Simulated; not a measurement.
# Bands by layer and vacuum level of the (111) face of CsCl-type TiAl (slab Ti9Al8), part 2 of 3

How far below the vacuum do the levels of the (111) face of CsCl-type TiAl (slab Ti9Al8) lie, and where along the normal do they sit?

DFT, PBEsol, plane-wave PAW, default files, scalar-relativistic (the session's first sound run).

So far, work function, upper face (eV): step 2 (relaxing the atoms) 3.25.

### Step 3. Layer-resolved bands, DOS and potential

The main run: bands along the zone's path, each state's share in the top and middle regions, the DOS and the planar potential.

File input.yaml:

```yaml
crystal:
  lattice:
    - [4.4958754245, 0.0, 0.0]
    - [2.2479377122, 3.8935423298, 0.0]
    - [0.0, 0.0, 27.6834676494]
  atoms:
    - { symbol: Ti, position: [0.0, 0.0, 0.7553595876] }
    - { symbol: Al, position: [0.3333333333, 0.3333333333, 0.7355387746] }
    - { symbol: Ti, position: [0.6666666667, 0.6666666667, 0.7009796557] }
    - { symbol: Al, position: [0.0, 0.0, 0.6622942999] }
    - { symbol: Ti, position: [0.3333333333, 0.3333333333, 0.6313311518] }
    - { symbol: Al, position: [0.6666666667, 0.6666666667, 0.599451059] }
    - { symbol: Ti, position: [0.0, 0.0, 0.566300706] }
    - { symbol: Al, position: [0.3333333333, 0.3333333333, 0.533150353] }
    - { symbol: Ti, position: [0.6666666667, 0.6666666667, 0.5] }
    - { symbol: Al, position: [0.0, 0.0, 0.466849647] }
    - { symbol: Ti, position: [0.3333333333, 0.3333333333, 0.433699294] }
    - { symbol: Al, position: [0.6666666667, 0.6666666667, 0.400548941] }
    - { symbol: Ti, position: [0.0, 0.0, 0.3686688482] }
    - { symbol: Al, position: [0.3333333333, 0.3333333333, 0.3377057001] }
    - { symbol: Ti, position: [0.6666666667, 0.6666666667, 0.2990203443] }
    - { symbol: Al, position: [0.0, 0.0, 0.2644612254] }
    - { symbol: Ti, position: [0.3333333333, 0.3333333333, 0.2446404124] }
kpoints:
  mp_grid: { grid: [12, 12, 1] }
scf:
  occupations: { method: fermi_dirac, width: 0.05 }
  n_extra_bands: 17
hamiltonian:
  xc: pbesol
  pseudopotentials: { kind: paw }
output:
  forces: true
  write_potential: true
  volumetric_format: []
  dos:
    projected:
      site_lists:
        layer_1: [0]
        layer_2: [1]
        layer_3: [2]
        middle: [7, 8, 9]
        other_layers: [3, 4, 5, 6, 10, 11, 12, 13, 14, 15, 16]
    de: 0.05
    e_range: [-30, 12]
    method: { smearing: { sigma: 0.15, scheme: gaussian } }
  eigenstates:
    kpoints:
      - [-0.33333333, 0.33333333, 0.0]
      - [-0.375, 0.3125, 0.0]
      - [-0.41666667, 0.29166667, 0.0]
      - [-0.45833333, 0.27083333, 0.0]
      - [0.5, 0.25, 0.0]
      - [0.45833333, 0.22916667, 0.0]
      # [... 30 more points ...]
      - [-0.375, 0.25, 0.0]
      - [-0.35416667, 0.29166667, 0.0]
    e_range: [-8.0, 4.0]
    unfold:
      supercell_matrix: [[1, 0, 0], [0, 1, 0], [0, 0, 1]]
      layers:
        axis: 3
        edges: [0.10015, 0.318363, 0.426276, 0.573724, 0.681635, 0.899848]
```

Launch:

```console
> dft run input.yaml --threads 4 --pin off --max-ram 14336MiB --backend cpu --events-out ev --progress --plain --runs-dir out
```

Numbers of over 12 decimals in the logs are rounded to 6 here.

Log:

```text
[...]
Crystal: 17 atoms, lattice volume = 484.596 Å³
Basis set: ecut = 420 eV, 9459 PW (Γ), exchange–correlation on 64×64×384 points (8 copies of the dense FFT grid, shifted against one another)
Bands: 83, of which v1, the nominal top of the filled ones, is band 66 counted from 1 (65 counted from 0)
Symmetry: 12 space group operations
[...]
k-points: 19 of 144
[...]
SCF iter   1: F=—  HF=-26461.418038 eV  |F-HF|=—  |Δ(HF+E_count)|=         —  Δρ=5.44e-3  dr2=4.09e-1  ethr=1.77e-3  ⟨swp⟩=7.7  Hψ=7131  notcnv=0
[...]
SCF iter   8: F=-26461.394344 eV  HF=-26461.394344 eV  |F-HF|=1.64e-8  |Δ(HF+E_count)|=   4.87e-9  Δρ=1.81e-6  dr2=3.22e-8  ethr=7.58e-11  ⟨swp⟩=17.4  Hψ=13114  notcnv=0
SCF 1 converged in 8 iterations: F = -26461.394344 eV  dr2 = 3.22e-8
[...]
NSCF: frozen V_eff on 38 k-points
[...]
SCF converged after 8 iterations
Free energy (F): -26461.394344 eV
[...]
Internal energy: -26461.220425 eV  (E = F + TS)
E sigma→0 (E₀):  -26461.307384 eV
Entropy (-TS):   -0.173919 eV (-10.231 meV/atom)
Fermi energy:    5.064529 eV
[...]
--- Forces (eV/Å), atoms counted from 1 ---
  atom   1  Ti    -0.00000000     0.00000000     0.00181134
  atom   2  Al    -0.00000000     0.00000000    -0.00496140
  atom   3  Ti     0.00000000    -0.00000000     0.00230809
  atom   4  Al     0.00000000    -0.00000000    -0.00509546
  atom   5  Ti     0.00000000    -0.00000000     0.00131529
  atom   6  Al     0.00000000     0.00000000     0.11169197
  atom   7  Ti    -0.00000000    -0.00000000    -0.23644470
  atom   8  Al    -0.00000000    -0.00000000    -0.13222492
  atom   9  Ti     0.00000000     0.00000000     0.00000000
  atom  10  Al     0.00000000    -0.00000000     0.13222492
  atom  11  Ti     0.00000000     0.00000000     0.23644470
  atom  12  Al    -0.00000000    -0.00000000    -0.11169197
  atom  13  Ti    -0.00000000     0.00000000    -0.00131529
  atom  14  Al    -0.00000000     0.00000000     0.00509546
  atom  15  Ti    -0.00000000     0.00000000    -0.00230809
  atom  16  Al     0.00000000    -0.00000000     0.00496140
  atom  17  Ti     0.00000000    -0.00000000    -0.00181134
  max |Σ_I F_I| component: 4.92e-17 eV/Å
--- Band table (eV; the first three rows and the last of 19) ---
  k-point 0: bands = [... 62 lower, 4.3721, 4.8851, 4.9405, 5.0894, 5.3411, 5.6310, 5.6310, 5.6947, ... 13 higher]
  k-point 1: bands = [... 62 lower, 4.4002, 5.0376, 5.0648, 5.2103, 5.3174, 5.4949, 5.4975, 5.7026, ... 13 higher]
  k-point 2: bands = [... 62 lower, 4.4812, 5.0540, 5.2277, 5.3016, 5.3082, 5.4374, 5.4407, 5.6035, ... 13 higher]
  k-point 18: bands = [... 62 lower, 4.6495, 4.8156, 4.8448, 4.8879, 4.8879, 5.0164, 5.0164, 5.1337, ... 13 higher]
```

Elapsed: 49 s, on 4 threads of Arm Neoverse V2, shared host; peak memory 1.9 GiB.

Reading the cycles: dr2 is the Hartree energy of the density residual (eV), the measure of convergence; HF is the Harris–Foulkes estimate of the energy, which meets the free energy F at convergence.

This step gave:

| Property | Result |
| --- | --- |
| Fermi energy | 5.065 eV |
| zero of energy | Fermi level |
| share of occupied states in no projected shell | 0.0142 of the occupied states in the window |
| DOS at the Fermi level | 21.00 states/eV/cell |
| work function, upper face | 3.254 eV |
| work function, lower face | 3.254 eV |

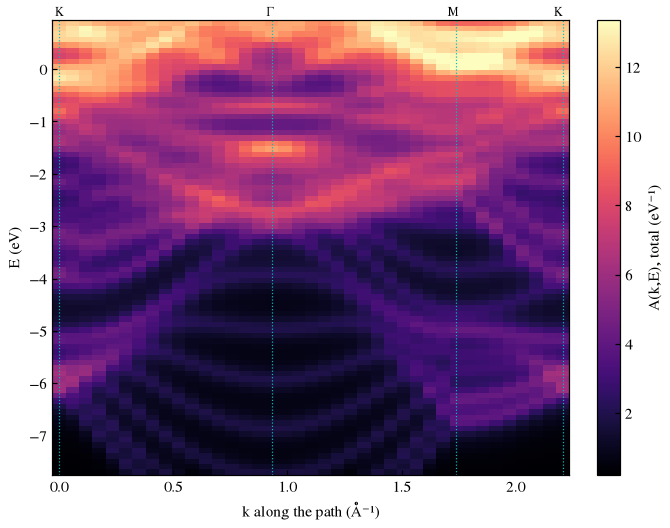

A(k,E), total over k along the path and E. Zero: Fermi level.

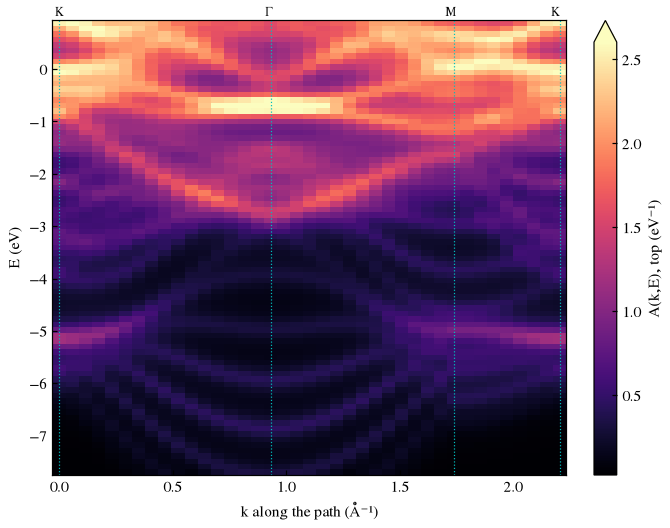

A(k,E), top over k along the path and E. Zero: Fermi level.

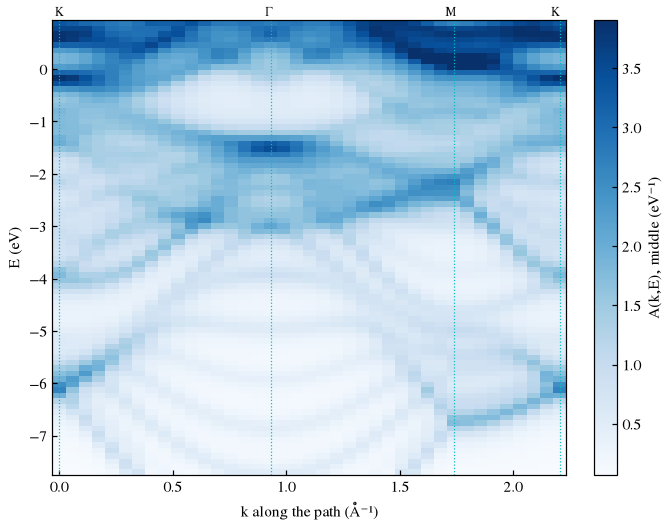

A(k,E), middle over k along the path and E. Zero: Fermi level.

Peaks of A(k,E) at the labelled points: for each region the eleven nearest the zero at most, each over 6 % of that point's highest, and the highest may be left out; weight and spread sum the levels within three half widths or 0.3 eV, so near peaks share levels. Peaks of the spectral function, the first 40 of 90 rows:

```csv
point,weight on,E (eV),A (1/eV),weight near the peak,rms spread of levels (eV)
K,total,-6.08,6.336,6,0.175
K,total,-5.8,6.278,6,0.175
K,total,-5.14,4.11,4,0.3
K,total,-3.9,4.858,4,0.258
K,total,-3.14,4.844,4,0.234
K,total,-2.76,3.305,3,0.187
K,total,-2.16,4.407,3,0.265
K,total,-1.38,6.534,6,0.261
K,total,-0.8,9.295,11,0.391
K,total,-0.16,12.75,10,0.165
K,total,0.62,12.39,14,0.307
K,top,-5.72,0.589,1.083,0.335
K,top,-5.14,1.263,0.984,0.26
K,top,-3.88,0.582,0.523,0.282
K,top,-3.14,0.773,0.716,0.258
K,top,-2.74,0.647,0.979,0.417
K,top,-2.16,0.993,0.699,0.26
K,top,-1.38,1.123,1.133,0.275
K,top,-0.8,2.251,2.366,0.318
K,top,-0.4,2.365,3.336,0.343
K,top,-0.04,2.639,2.571,0.292
K,top,0.92,2.624,1.994,0.156
K,middle,-5.16,0.6,0.585,0.285
K,middle,-3.92,1.789,1.385,0.206
K,middle,-3.12,0.949,0.8,0.254
K,middle,-2.74,0.875,1.149,0.409
K,middle,-2.16,1.156,0.822,0.272
K,middle,-1.38,2.002,1.655,0.217
K,middle,-1.08,1.794,2.051,0.272
K,middle,-0.82,1.829,2.001,0.371
K,middle,-0.18,3.918,2.64,0.215
K,middle,0.6,3.927,4.027,0.231
Γ,total,-6.86,1.837,1,0
Γ,total,-5.94,1.872,1,0
Γ,total,-4.96,1.936,1,0
Γ,total,-3.92,2.213,1,0
Γ,total,-2.72,7.98,8,0.27
Γ,total,-2.28,5.984,8,0.362
Γ,total,-1.5,10.86,8,0.163
Γ,total,-0.7,8.075,6,0.256
```

The DOS has structure finer than the step of the table below, so its rows give means over 1 eV, whole bins alone (the curve runs from -10.9 to 0.675 eV). Peaks (eV: height): total -4.9: 8.13; Al 3p -4.9: 1.57, -2.1: 5.87; Al 3s -5.7: 2.63, -4.9: 3.45; Ti 4s -7.7: 1.04, -7.2: 1.03, -6.6: 1.04, -2.8: 1.04.

* holds the states left over by the projection beside any projected weight of its own. Table of DOS by E, zero at the Fermi level; means over each step; values in states/eV/cell:

```csv
E (eV),total,Ti 3d,Al 3p,Al 3s,Ti 4s,Ti 4p*
-10,0,0,0,6.0e-6,1.3e-5,0
-9,0.500,0.00128,0.0401,0.156,0.299,0.00333
-8,1.68,0.0231,0.284,0.568,0.781,0.0230
-7,2.82,0.129,0.663,1.09,0.883,0.0581
-6,4.59,0.563,1.08,2.12,0.710,0.113
-5,5.36,1.47,1.14,2.26,0.388,0.0959
-4,3.67,0.995,1.46,0.681,0.479,0.0552
-3,8.24,2.86,3.92,0.519,0.793,0.147
-2,12.2,5.75,5.31,0.408,0.477,0.271
-1,12.8,8.90,2.99,0.181,0.386,0.360
0,20.3,16.8,2.02,0.130,0.770,0.557
```

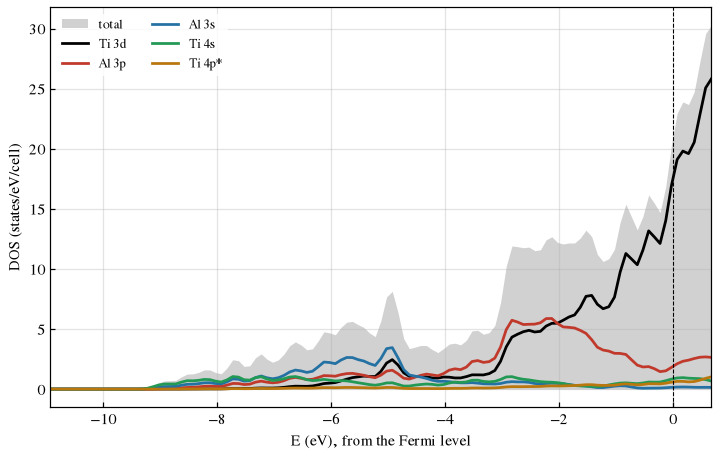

DOS, plotted against E.

This run's widths, added to any smearing of the DOS itself: Gaussian 0.2 eV, Lorentzian 0.05 eV plus 0.08 an eV of depth. Table of intensity by binding energy, zero at the Fermi level; values in % of the maximum within 13 eV:

```csv
binding energy (eV),21.2 eV,60 eV,1486.7 eV,8047.8 eV,9251.7 eV
-1,1.08,1.03,1.62,1.36,1.35
0,61.9,58.3,63.6,27.4,26.5
1,70.6,72.7,79.2,38.3,37.0
2,41.6,38.3,67.1,48.4,47.4
3,18.9,15.3,47.9,56.4,56.6
4,7.94,6.56,32.8,48.8,49.1
5,11.3,10.1,64.3,99.1,99.1
6,4.58,3.85,51.3,93.4,94.1
7,1.75,1.53,31.8,65.7,66.8
8,0.752,0.664,19.2,43.7,44.7
9,0.328,0.284,7.93,18.7,19.2
10,0.167,0.146,2.10,4.50,4.59
```

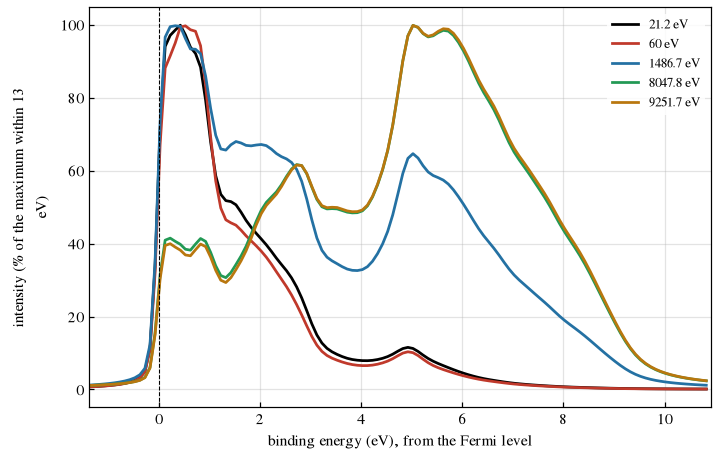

Intensity against binding energy.

Maxima picked by a test of local sharpness, so broad peaks and shoulders can be missing; peaks within 0.45 eV of a curve's cut are left out. Valence peaks, by row:

```csv
photon energy (eV),binding energy (eV),height (% of the maximum within 13 eV),main shell,its share (%)
21.2,4.95,11.55,Ti 3d,90.67
21.2,0.4,100,Ti 3d,99.3
60,4.95,10.35,Ti 3d,85.12
60,0.5,100,Ti 3d,98.59
1487,5,64.68,Al 3s,70.83
1487,2,67.15,Ti 3d,52.39
1487,1.55,68,Ti 3d,64.26
1487,0.4,100,Ti 3d,82.46
1487,0.2,99.61,Ti 3d,82.71
8048,5.65,98.51,Al 3s,73.95
8048,5.05,100,Al 3s,79.2
8048,2.75,61.8,Ti 4s,52.65
8048,0.85,41.53,Ti 4s,47.3
8048,0.15,41.82,Ti 4s,57.19
9252,5.65,98.96,Al 3s,73.5
9252,5.05,100,Al 3s,78.94
9252,2.75,61.71,Ti 4s,54.68
9252,0.85,40.02,Ti 4s,50.85
9252,0.15,40.33,Ti 4s,61.59
```

The planar mean, electrostatic potential oscillates, so the rows of the table below give means over windows of 1.87 Å about each position, cut where the curve ends. Its maxima inside the range that stand out by 2 % of the span (Å: eV): 9.2: -4.25, 11.1: -4.92, 13.0: -4.81, 14.7: -4.81, 16.6: -4.92, 18.5: -4.25. Its minima: 6.9: -7.22, 10.1: -7.29, 12.3: -6.93, 14.1: -6.91, 15.4: -6.93, 17.6: -7.29, 20.8: -7.22.

From the Fermi level. Planar mean, electrostatic potential against z; means over each step:

```csv
z (Å),"planar mean, electrostatic potential (eV)"
0.94,3.25
2.81,3.25
4.68,2.93
6.54,-3.97
8.42,-5.78
10.29,-6.32
12.16,-6.18
14.03,-6.17
15.90,-6.22
17.77,-6.18
19.64,-6.23
21.50,-2.19
23.38,3.11
25.25,3.25
27.11,3.25
```

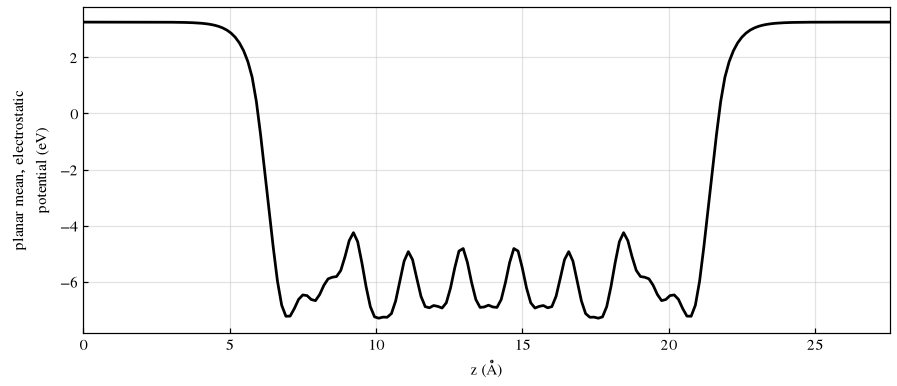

Planar mean, electrostatic potential against z.

Shapes are the site's partial DOS without matrix elements, which overweights lines from ligand s bands. Intensity against emission energy less the core level's binding energy, zero at the Fermi level; read off at these points; values in % of the unpolarised maximum:

```csv
emission energy less the core level's binding energy (eV),Ti L-alpha,Al K-beta,"Al K-beta, E along x","Al K-beta, E along y","Al K-beta, E along z","Al L2,3"
-10.0,0.310,1.46,1.46,1.46,1.48,2.60
-9.0,0.472,3.10,3.06,3.06,3.19,9.71
-8.0,0.911,7.41,7.38,7.38,7.48,25.4
-7.0,2.19,14.1,14.1,14.1,14.1,47.5
-6.0,5.99,21.7,21.7,21.7,21.7,86.2
-5.0,12.7,26.4,26.8,26.8,25.5,97.3
-4.0,11.9,36.0,36.2,36.2,35.6,36.7
-3.0,27.1,75.1,77.5,77.5,70.2,25.8
-2.2,47.9,99.9,98.1,98.1,104,22.7
-2.0,52.2,98.8,96.4,96.4,103,20.9
-1.0,80.0,64.5,63.9,63.9,65.6,10.9
-0.4,99.4,40.7,43.1,43.1,35.2,5.85
0.0,64.6,23.7,24.7,24.7,20.3,3.64
1.0,3.67,4.45,4.50,4.50,4.23,0.668
```

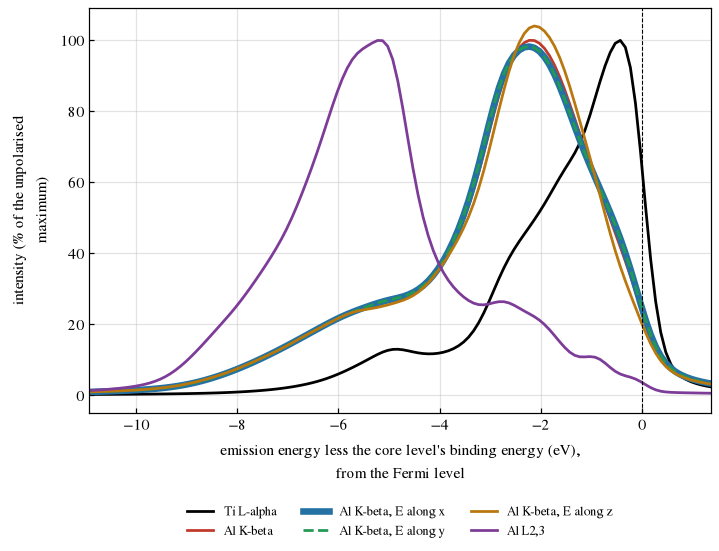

Intensity against emission energy less the core level's binding energy.

Recipe: projected DOS times atomic cross section and asymmetry factor (unpolarised light, 45° from the beam), occupied states only, Fermi edge at 77 K, a Lorentzian width of 0.05 eV growing by 0.08 eV per eV of binding energy, and a resolution of 0.2 eV. Each atom is damped by exp[−depth/(λ cos θ)], θ = 60° from the normal, λ from the universal curve. Curves are cut 10 eV under the photon energy, above any shell that the free atom's threshold puts out of reach, or at the lower edge of the window: 10.9 eV at 21.2 eV, 10.9 eV at 60 eV, 10.9 eV at 1486.7 eV, 10.9 eV at 8047.8 eV and 10.9 eV at 9251.7 eV. A star in tables and legends marks shells that hold the states left over by the projection (1.4 % of the filled ones), a stand-in for orbitals that the files don't project on. Matrix elements of the solid and inelastic losses aren't modelled, nor non-dipole terms, which matter above 3 keV.

Share of each shell in the spectrum's area (%), by photon energy:

```csv
shell,21.2 eV,60 eV,1486.7 eV,8047.8 eV,9251.7 eV
Ti 4s,0.5,0.6,16.0,40.0,41.4
Ti 3d,96.7,94.8,38.9,4.2,3.4
Al 3s,1.2,1.6,33.8,51.6,51.4
Al 3p,1.6,2.9,10.0,3.4,3.0
```

Regions along c: top from 18.9 to 24.9 Å, middle from 11.8 to 15.9 Å.

States with weight above 0.08 nearest the zero at K of the zone, within the window kept, -7.8 to 1.0 eV (levels that the program groups as degenerate share a row):

```csv
E (eV),"weight, total","weight, top","weight, middle"
-0.42,1.00,0.43,0.01
-0.41,1.00,0.44,0.00
-0.25,1.00,0.03,0.26
-0.22,1.00,0.02,0.35
-0.18,2.00,0.03,1.53
-0.05,2.00,0.84,0.05
0.07,2.00,0.50,0.05
0.53,1.00,0.15,0.07
0.54,2.00,0.06,0.91
0.55,1.00,0.07,0.46
```

States with weight above 0.08 nearest the zero at Γ of the zone, within the window kept, -7.8 to 1.0 eV (levels that the program groups as degenerate share a row):

```csv
E (eV),"weight, total","weight, top","weight, middle"
-0.69,2.00,0.92,0.01
-0.69,2.00,0.92,0.01
-0.18,1.00,0.27,0.22
-0.12,1.00,0.24,0.21
0.03,1.00,0.22,0.29
0.28,1.00,0.21,0.33
0.57,2.00,0.20,0.64
0.63,1.00,0.12,0.19
0.71,2.00,0.24,0.73
0.89,2.00,0.31,0.37
```

The largest force component on a free atom is 0.005 eV/Å, so the atoms are at rest for these settings too. At the Fermi level the DOS is 21.00 states/eV a cell, and on the broadened curves Ti 3d holds 83 % of the total there.

[end of part 2 of 3]

[Logs are printed without paths, hosts, clocks, repeated set-up lines and the standing remarks that a program may print on its own settings, such as how far it seeks lower states.]

[Hosts, paths, dates, database ids (printed as entryN), source tags and the programs' standing remarks are cut or masked in the printed files.]

[Maps of the electrostatic potential energy from the program leave out the sawtooth potential of an applied field or a dipole correction, so their vacuum need not be flat; work functions include it.]
